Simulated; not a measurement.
## Elastic-constant calculation, with input and output: BaS

- system: BaS (2 atoms in the cell)
- method: DFT, PBEsol, PAW with the program's default frozen-core files, scalar-relativistic; elastic constants from stresses of strained cells, no spin polarisation

The structure derives from an entry of the Crystallography Open Database. It belongs to a series of runs on one base structure; here: ions clamped, PAW files. Figures and captions count atoms from 1; the log counts them from 0 in places.

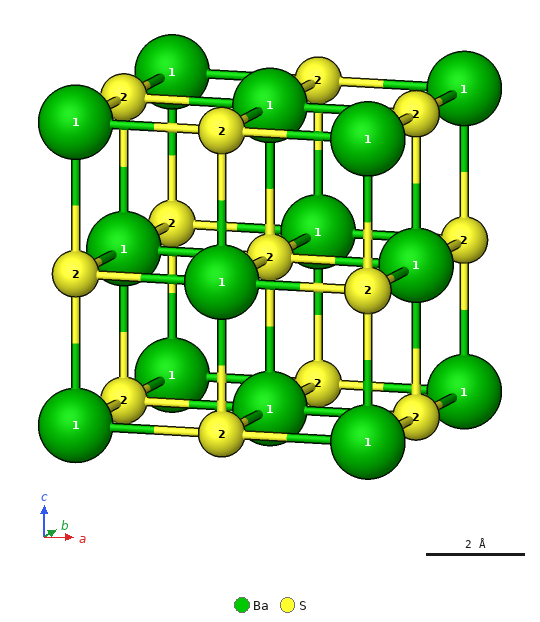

Figure 1. The structure (ball-and-stick view of the cell 4 times as large as that of the calculation, set on its symmetry axes, seen slightly off an axis; atoms are numbered from 1 in the order of the input). Near neighbours in the crystal (not all of them lie inside the picture): Ba has 6 S at 3.17 Å; S has 6 Ba at 3.17 Å.

### Input
```yaml
crystal:
  lattice:
    - [0.0, 3.16629577542, 3.16629577542]
    - [3.16629577542, 0.0, 3.16629577542]
    - [3.16629577542, 3.16629577542, 0.0]
  atoms:
    - { symbol: Ba, position: [0.0, 0.0, 0.0] }
    - { symbol: S, position: [0.5, 0.5, 0.5] }
kpoints:
  mp_grid: { grid: [6, 6, 6] }
scf:
  occupations: { method: fixed }
hamiltonian:
  xc: pbesol
  pseudopotentials: { kind: paw }
elastic:
  mode: clamped_ion
  stencil: two_point
  amplitude: 0.008
```

Hardware: 1 thread of Intel Xeon (Emerald Rapids), 12 GiB of memory available, shared host.

Launch command:
```bash
dft run input.yaml --threads 1 --pin off --max-ram 2560MiB --backend cpu --events-out ev --progress --plain --runs-dir out
```

### Output
```
Engine: dft, x86_64-unknown-linux-gnu
Pseudopotentials: kind: paw
Pseudopotential: Ba, paw, valence charge 10, recommended cutoff 420 eV (normal), Ba.paw
Pseudopotential: S, paw, valence charge 6, recommended cutoff 420 eV (normal), S.paw
Functional definition: PBEsol
  exchange = pbesol_x
  correlation = pbesol_c
Crystal: 2 atoms, lattice volume = 63.487 Å³
Basis set: ecut = 420 eV, 1243 PW (Γ)
Bands: 12, of which v1, the nominal top of the filled ones, is band 8 counted from 1 (7 counted from 0)
Symmetry: 48 space group operations
Space group: Fm-3m (ITA 225), of the structure as read, at distance tolerance 4.0e-5 Å
k-points: 16 of 216
Non-local potential: Ba, projectors of the file, l = 0: 3, l = 1: 2, l = 2: 2, l = 3: 2
Non-local potential: S, projectors of the file, l = 0: 2, l = 1: 2, l = 2: 2
PAW form: soft (Blöchl's): semilocal exchange-correlation on the pseudo side does not see the compensation charge
PAW frozen core: Ba, regenerated for the run's functional, and the local potential with it (the file was generated under x = pbe(κ = 0.804, μ = 0.2195149727645171), c = pbe(β = 0.06672455060314922))
PAW frozen core: S, regenerated for the run's functional, and the local potential with it (the file was generated under x = pbe(κ = 0.804, μ = 0.2195149727645171), c = pbe(β = 0.06672455060314922))
PAW one-centre angular grid: Ba, 194 points (default); XC on 64 Gauss nodes
PAW one-centre angular grid: S, 110 points (default); XC on 64 Gauss nodes
Initial density: superposition of atomic densities (neutral atoms: chi_scale 0, normalization atom), corrected by the library's trained network
Initial wavefunctions: pseudopotential atomic-orbital guess
Functional: x = pbesol(κ = 0.804, μ = 0.12345679012345678), c = pbesol(β = 0.046)
SCF iter   1: F=—  HF=-6751.806522 eV  |F-HF|=—  |Δ(HF+E_count)|=         —  Δρ=4.51e-3  dr2=2.82e-2  ethr=1.77e-3  ⟨swp⟩=5.6  Hψ=1145  notcnv=0  defer=26
preconditioner: auto → none  [insulator: Δε(μ)=1.908 eV  Ē_g=11.862 eV  n_scr=14 (ndim 8)  ℏωp=17.4 eV  f_vac=0.000  ε∞_Penn≈3.2]
SCF iter   2: F=—  HF=-6751.798736 eV  |F-HF|=—  |Δ(HF+E_count)|=   7.79e-3  Δρ=1.78e-3  dr2=2.80e-3  ethr=1.76e-4  ⟨swp⟩=2.8  Hψ=436  notcnv=0  defer=29
SCF iter   3: F=—  HF=-6751.797897 eV  |F-HF|=—  |Δ(HF+E_count)|=   8.40e-4  Δρ=5.70e-4  dr2=1.77e-4  ethr=1.75e-5  ⟨swp⟩=2.9  Hψ=312  notcnv=0  defer=28
SCF iter   4: F=—  HF=-6751.797911 eV  |F-HF|=—  |Δ(HF+E_count)|=   1.48e-5  Δρ=7.11e-5  dr2=2.39e-6  ethr=1.10e-6  ⟨swp⟩=2.0  Hψ=307  notcnv=0  defer=25
SCF iter   5: F=—  HF=-6751.797911 eV  |F-HF|=—  |Δ(HF+E_count)|=   8.80e-7  Δρ=2.33e-5  dr2=6.44e-7  ethr=1.50e-8  ⟨swp⟩=2.5  Hψ=308  notcnv=0  defer=5
SCF iter   6: F=—  HF=-6751.797911 eV  |F-HF|=—  |Δ(HF+E_count)|=   4.22e-7  Δρ=5.26e-6  dr2=3.43e-8  ethr=4.02e-9  ⟨swp⟩=2.2  Hψ=255  notcnv=0  defer=1
SCF iter   7: F=—  HF=-6751.797911 eV  |F-HF|=—  |Δ(HF+E_count)|=   8.58e-9  Δρ=5.25e-7  dr2=3.76e-10  ethr=2.14e-10  ⟨swp⟩=2.9  Hψ=319  notcnv=0  defer=1
SCF iter   8: F=—  HF=-6751.797911 eV  |F-HF|=—  |Δ(HF+E_count)|=  7.46e-11  Δρ=5.01e-8  dr2=2.56e-12  ethr=2.35e-12  ⟨swp⟩=2.2  Hψ=260  notcnv=0  defer=1
SCF iter   9: F=—  HF=-6751.797911 eV  |F-HF|=—  |Δ(HF+E_count)|=  1.82e-12  Δρ=1.07e-8  dr2=1.04e-13  ethr=1.00e-12  ⟨swp⟩=7.4  Hψ=1236  notcnv=0
SCF iter  10: F=-6751.797911 eV  HF=-6751.797911 eV  |F-HF|=2.73e-12  |Δ(HF+E_count)|=  9.09e-13  Δρ=9.62e-10  dr2=7.00e-16  ethr=1.00e-12  ⟨swp⟩=4.0  Hψ=636  notcnv=0
SCF 1 converged in 10 iterations: F = -6751.797911 eV  dr2 = 7.00e-16
  greatest PAW one-centre occupation: 0.955 electrons in one spin orbital (limit 2), on the Ba atom at site 0 (counted from 0), in its partial waves of l = 0
Crystal: 2 atoms, lattice volume = 62.979 Å³
Symmetry: 16 space group operations
k-points: 30 of 216
Initial density: handed on by an earlier stage of this run
Initial wavefunctions: those handed on with the density
iter 1 solved again at ethr=5.59e-7 eV; its pass at ethr=3.10e-3 eV (dr2=8.94e-5 eV) is discarded
SCF iter   1: F=—  HF=-6751.796664 eV  |F-HF|=—  |Δ(HF+E_count)|=         —  Δρ=4.71e-4  dr2=2.10e-4  ethr=5.59e-7  ⟨swp⟩=3.5  Hψ=2490  notcnv=0  defer=55
eigensolver tolerance schedule calibrated: the retry pair's looser diagonalisation under-reported the residual by θ = 0.57 (0.15/decade); ethr = c·dr2/N_el runs at the constant in force after the calibration composes with the one it found (an armed cap, an earlier calibration), c = 4.2e-2
preconditioner: auto → none  [insulator: Δε(μ)=2.008 eV  Ē_g=11.918 eV  n_scr=14 (ndim 8)  ℏωp=17.5 eV  f_vac=0.000  ε∞_Penn≈3.2]
SCF iter   2: F=—  HF=-6751.796596 eV  |F-HF|=—  |Δ(HF+E_count)|=   6.76e-5  Δρ=1.77e-4  dr2=2.74e-5  ethr=5.58e-7  ⟨swp⟩=2.4  Hψ=571  notcnv=0  defer=33
SCF iter   3: F=—  HF=-6751.796594 eV  |F-HF|=—  |Δ(HF+E_count)|=   2.16e-6  Δρ=5.90e-5  dr2=3.62e-6  ethr=7.28e-8  ⟨swp⟩=2.0  Hψ=573  notcnv=0  defer=14
SCF iter   4: F=—  HF=-6751.796593 eV  |F-HF|=—  |Δ(HF+E_count)|=   7.32e-7  Δρ=2.11e-5  dr2=2.31e-7  ethr=9.62e-9  ⟨swp⟩=2.4  Hψ=558  notcnv=0  defer=2
SCF iter   5: F=—  HF=-6751.796593 eV  |F-HF|=—  |Δ(HF+E_count)|=   1.01e-7  Δρ=3.24e-6  dr2=5.61e-9  ethr=6.14e-10  ⟨swp⟩=2.3  Hψ=578  notcnv=0  defer=2
SCF iter   6: F=—  HF=-6751.796593 eV  |F-HF|=—  |Δ(HF+E_count)|=   4.38e-9  Δρ=3.25e-7  dr2=6.01e-11  ethr=1.49e-11  ⟨swp⟩=2.0  Hψ=579  notcnv=0  defer=2
SCF iter   7: F=—  HF=-6751.796593 eV  |F-HF|=—  |Δ(HF+E_count)|=  1.00e-10  Δρ=5.13e-8  dr2=1.42e-12  ethr=1.60e-13 (applied; sched 1.00e-12)  ⟨swp⟩=2.0  Hψ=595  notcnv=0  defer=2
SCF iter   8: F=-6751.796593 eV  HF=-6751.796593 eV  |F-HF|=1.82e-12  |Δ(HF+E_count)|=  7.28e-12  Δρ=4.12e-9  dr2=1.00e-14  ethr=1.00e-12  ⟨swp⟩=5.0  Hψ=1359  notcnv=0
SCF 2 converged in 8 iterations: F = -6751.796593 eV  dr2 = 1.00e-14
Crystal: 2 atoms, lattice volume = 63.995 Å³
iter 1 solved again at ethr=2.27e-9 eV; its pass at ethr=3.10e-3 eV (dr2=3.63e-7 eV) is discarded
SCF iter   1: F=—  HF=-6751.796592 eV  |F-HF|=—  |Δ(HF+E_count)|=         —  Δρ=2.29e-5  dr2=3.78e-7  ethr=2.27e-9  ⟨swp⟩=2.0  Hψ=2162  notcnv=0  defer=32
preconditioner: auto → none  [insulator: Δε(μ)=2.041 eV  Ē_g=11.888 eV  n_scr=14 (ndim 8)  ℏωp=17.4 eV  f_vac=0.000  ε∞_Penn≈3.1]
SCF iter   2: F=—  HF=-6751.796592 eV  |F-HF|=—  |Δ(HF+E_count)|=   7.81e-8  Δρ=8.24e-6  dr2=4.50e-8  ethr=2.27e-9  ⟨swp⟩=2.0  Hψ=473  notcnv=0  defer=32
SCF iter   3: F=—  HF=-6751.796592 eV  |F-HF|=—  |Δ(HF+E_count)|=  1.37e-10  Δρ=3.33e-6  dr2=9.11e-9  ethr=2.81e-10  ⟨swp⟩=2.3  Hψ=510  notcnv=0  defer=32
SCF iter   4: F=—  HF=-6751.796592 eV  |F-HF|=—  |Δ(HF+E_count)|=  3.49e-10  Δρ=8.27e-7  dr2=1.89e-10  ethr=5.69e-11  ⟨swp⟩=2.0  Hψ=460  notcnv=0  defer=32
SCF iter   5: F=—  HF=-6751.796592 eV  |F-HF|=—  |Δ(HF+E_count)|=  3.68e-10  Δρ=5.33e-8  dr2=1.10e-12  ethr=1.18e-12  ⟨swp⟩=2.4  Hψ=573  notcnv=0  defer=32
SCF iter   6: F=-6751.796592 eV  HF=-6751.796592 eV  |F-HF|=3.64e-12  |Δ(HF+E_count)|=    0.00e0  Δρ=9.72e-9  dr2=7.66e-14  ethr=1.00e-12  ⟨swp⟩=5.0  Hψ=1403  notcnv=0
SCF 3 converged in 6 iterations: F = -6751.796592 eV  dr2 = 7.66e-14
Crystal: 2 atoms, lattice volume = 63.486 Å³
Symmetry: 8 space group operations
k-points: 46 of 216
iter 1 solved again at ethr=1.95e-7 eV; its pass at ethr=3.10e-3 eV (dr2=3.11e-5 eV) is discarded
SCF iter   1: F=—  HF=-6751.797668 eV  |F-HF|=—  |Δ(HF+E_count)|=         —  Δρ=1.73e-4  dr2=1.46e-5  ethr=1.95e-7  ⟨swp⟩=3.4  Hψ=3762  notcnv=0  defer=90
preconditioner: auto → none  [insulator: Δε(μ)=2.028 eV  Ē_g=11.903 eV  n_scr=14 (ndim 8)  ℏωp=17.4 eV  f_vac=0.000  ε∞_Penn≈3.1]
SCF iter   2: F=—  HF=-6751.797675 eV  |F-HF|=—  |Δ(HF+E_count)|=   6.79e-6  Δρ=8.55e-5  dr2=3.53e-6  ethr=9.15e-8  ⟨swp⟩=1.5  Hψ=673  notcnv=0  defer=62
SCF iter   3: F=—  HF=-6751.797679 eV  |F-HF|=—  |Δ(HF+E_count)|=   4.02e-6  Δρ=6.46e-6  dr2=1.87e-8  ethr=2.21e-8  ⟨swp⟩=2.9  Hψ=941  notcnv=0  defer=12
SCF iter   4: F=—  HF=-6751.797680 eV  |F-HF|=—  |Δ(HF+E_count)|=   4.87e-7  Δρ=9.82e-7  dr2=1.07e-9  ethr=1.17e-10  ⟨swp⟩=2.2  Hψ=882  notcnv=0  defer=1
SCF iter   5: F=—  HF=-6751.797680 eV  |F-HF|=—  |Δ(HF+E_count)|=  1.69e-10  Δρ=4.29e-7  dr2=1.75e-10  ethr=6.69e-12  ⟨swp⟩=2.0  Hψ=750  notcnv=0  defer=1
SCF iter   6: F=—  HF=-6751.797680 eV  |F-HF|=—  |Δ(HF+E_count)|=  2.73e-12  Δρ=1.24e-7  dr2=1.28e-11  ethr=1.09e-12  ⟨swp⟩=2.0  Hψ=690  notcnv=0  defer=1
SCF iter   7: F=—  HF=-6751.797680 eV  |F-HF|=—  |Δ(HF+E_count)|=  9.09e-13  Δρ=1.66e-8  dr2=1.79e-13  ethr=7.99e-14 (applied; sched 1.00e-12)  ⟨swp⟩=2.2  Hψ=796  notcnv=0  defer=1
SCF iter   8: F=-6751.797680 eV  HF=-6751.797680 eV  |F-HF|=5.46e-12  |Δ(HF+E_count)|=  8.19e-12  Δρ=2.07e-9  dr2=2.36e-15  ethr=1.00e-12  ⟨swp⟩=4.8  Hψ=1890  notcnv=0
SCF 4 converged in 8 iterations: F = -6751.797680 eV  dr2 = 2.36e-15
iter 1 solved again at ethr=6.42e-11 eV; its pass at ethr=3.10e-3 eV (dr2=1.03e-8 eV) is discarded
SCF iter   1: F=—  HF=-6751.797680 eV  |F-HF|=—  |Δ(HF+E_count)|=         —  Δρ=3.80e-6  dr2=1.02e-8  ethr=6.42e-11  ⟨swp⟩=3.1  Hψ=3551  notcnv=0  defer=55
preconditioner: auto → none  [insulator: Δε(μ)=2.028 eV  Ē_g=11.904 eV  n_scr=14 (ndim 8)  ℏωp=17.4 eV  f_vac=0.000  ε∞_Penn≈3.1]
SCF iter   2: F=—  HF=-6751.797680 eV  |F-HF|=—  |Δ(HF+E_count)|=   1.48e-9  Δρ=1.67e-6  dr2=1.31e-9  ethr=6.40e-11  ⟨swp⟩=2.0  Hψ=921  notcnv=0  defer=55
SCF iter   3: F=—  HF=-6751.797680 eV  |F-HF|=—  |Δ(HF+E_count)|=   1.33e-9  Δρ=4.86e-7  dr2=1.78e-10  ethr=8.19e-12  ⟨swp⟩=2.6  Hψ=954  notcnv=0  defer=55
SCF iter   4: F=—  HF=-6751.797680 eV  |F-HF|=—  |Δ(HF+E_count)|=  6.37e-11  Δρ=1.96e-7  dr2=2.37e-11  ethr=1.11e-12  ⟨swp⟩=2.0  Hψ=726  notcnv=0  defer=55
SCF iter   5: F=—  HF=-6751.797680 eV  |F-HF|=—  |Δ(HF+E_count)|=  6.37e-12  Δρ=3.21e-8  dr2=6.08e-13  ethr=1.48e-13 (applied; sched 1.00e-12)  ⟨swp⟩=2.0  Hψ=698  notcnv=0  defer=55
SCF iter   6: F=-6751.797680 eV  HF=-6751.797680 eV  |F-HF|=5.46e-12  |Δ(HF+E_count)|=  3.64e-12  Δρ=2.67e-9  dr2=2.45e-15  ethr=1.00e-12  ⟨swp⟩=5.0  Hψ=1968  notcnv=0
SCF 5 converged in 6 iterations: F = -6751.797680 eV  dr2 = 2.45e-15
SCF converged after 10 iterations
Free energy (F): -6751.797911 eV
Harris-Foulkes:  -6751.797911 eV  (|F-HF|=2.73e-12)
Internal energy: -6751.797911 eV  (E = F + TS)
E sigma→0 (E₀):  -6751.797911 eV
Fermi energy:    5.923382 eV
--- Per-component energies (eV) ---
  E_band       = -48.114103
  E_kinetic    = 276.534305
  E_local      = -392.767187  (includes V_loc(G=0)·N_el)
  E_nonlocal   = 86.761125
  E_hartree    = 123.929741
  E_xc         = -264.209031
  E_vxc        = -224.551167  (∫ρ·V_xc dr)
  E_paw        = -5724.650466  (= ΣΔE_a)
  E_vpaw       = -41.950661  (= ΣTr[D̂ρ^β])
  E_aug_tail   = -0.000000  (compensation charges beyond the density's cutoff)
  E_ewald      = -857.609780
  E_core_change = 0.213382  (= ΣΔE_core)
  E_smearing   = -0.000000  (= −TS)
  E_closure    = 0.000000  (closes the sum)
  Σ components = -6751.797911   (vs F -6751.797911, Δ=0.00e0)
--- Forces (eV/Å), atoms counted from 1 ---
  atom   1  Ba    -0.00000000    -0.00000000     0.00000000
  atom   2  S      0.00000000    -0.00000000     0.00000000
  max |Σ_I F_I| component: 6.51e-30 eV/Å
--- Stress (GPa, compression-positive) ---
       -0.014785       0.000000      -0.000000
        0.000000      -0.014785       0.000000
        0.000000       0.000000      -0.014785
  P = ⅓ Tr σ = -0.0148 GPa (-0.148 kbar)
--- Band table (eV; the first three rows and the last of 16) ---
  k-point 0: bands = ["-19.8992", "-4.9411", "-4.9411", "-4.9411", "-4.3937", "5.9234", "5.9234", "5.9234", "9.5530", "9.8099", "9.8099", "9.8099"]
  k-point 1: bands = ["-19.8862", "-5.4996", "-4.9519", "-4.9519", "-3.8142", "5.2616", "5.5849", "5.5849", "9.7969", "10.2114", "10.2114", "10.5531"]
  k-point 2: bands = ["-19.8600", "-6.0487", "-4.9730", "-4.9730", "-3.2185", "4.3341", "5.0618", "5.0618", "10.3019", "11.3005", "11.3005", "12.0443"]
  k-point 15: bands = ["-19.8311", "-5.5110", "-5.4134", "-5.2461", "-3.7875", "5.0349", "5.4778", "5.5951", "9.0579", "11.3959", "12.2512", "13.0223"]
--- Elastic constants: 2 strain directions × 2 members + reference (group order 48) ---
  dense FFT box of the reference and of every strained cell: 32×32×32
  strains applied: 11, 23; error gains: componentwise 1.00 (the most a stress slope's error grows in a printed constant), spectral 1.73 (1 for all six strains in a standard setting)
  C = ∂σ_k/∂η_j (tension-positive GPa; Voigt order 11 22 33 23 13 12):
       104.064     17.701     17.701      0.000      0.000     -0.000
        17.701    104.064     17.701     -0.000      0.000     -0.000
        17.701     17.701    104.064     -0.000     -0.000     -0.000
         0.000     -0.000     -0.000     18.260      0.000     -0.000
         0.000     -0.000     -0.000     -0.000     18.260     -0.000
         0.000     -0.000      0.000     -0.000      0.000     18.260
  reference stress σ⁰ (GPa):      0.015      0.015      0.015     -0.000     -0.000     -0.000
  C* (energy form; C + prestress term) asymmetry max|C*_kj − C*_jk| = 7.105e-15 GPa — a small one proves nothing (zero by symmetry where the batch's group is 432, −43m or m−3m); a large one is finite-difference/SCF noise where every solve meets its electron count
  moduli (Voigt/Reuss/Hill, GPa): K = 46.49/46.49/46.49   G = 28.23/23.74/25.98   E = 65.71   ν = 0.264
  mechanically stable: yes (min eigenvalue of sym C = 18.26 GPa)
  strain η (Voigt 11):  stress-route row diagonal C_11 = 104.06 GPa, energy-path curvature d²(F+E_count+ΔE)/dδ²/Ω₀ = 103.99 GPa
         δ    σ_11 (GPa)             F (eV)   n_scf  n_hpsi   n_pw
    -8.000e-3      -0.8621       -6751.7965932       8    7965   1250
     8.000e-3       0.8029       -6751.7965917       6    6245   1283
  strain η (Voigt 23):  stress-route row diagonal C_44 = 18.26 GPa, energy-path curvature d²(F+E_count+ΔE)/dδ²/Ω₀ = 18.25 GPa
         δ    σ_23 (GPa)             F (eV)   n_scf  n_hpsi   n_pw
    -8.000e-3      -0.1460       -6751.7976798       8   11396   1260
     8.000e-3       0.1461       -6751.7976795       6    9830   1260
```

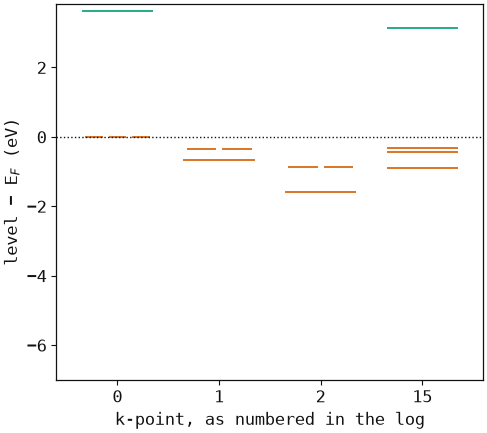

Figure 2. Kohn–Sham levels near the Fermi level (dotted) at the few k-points that the log prints; levels within 0.02 eV of each other stand side by side. Among these points the highest filled and lowest empty levels are 3.13 eV apart; the gap on the full mesh, 2.04 eV, has an edge at a point that isn't printed.

### Results in brief

| quantity | value |
| --- | --- |
| outcome | converged |
| space group (tolerance 0.01 Å) | Fm-3m (225) |
| electrons treated | 16 |
| free energy | −6751.7979 eV |
| Fermi energy | 5.923 eV |
| gap on the k-point mesh | 2.04 eV |
| pressure | −0.01 GPa |
| largest force (length of the vector) | under 0.001 eV/Å |
| wall time | 6.5 s |
| peak memory | 0.47 GiB |
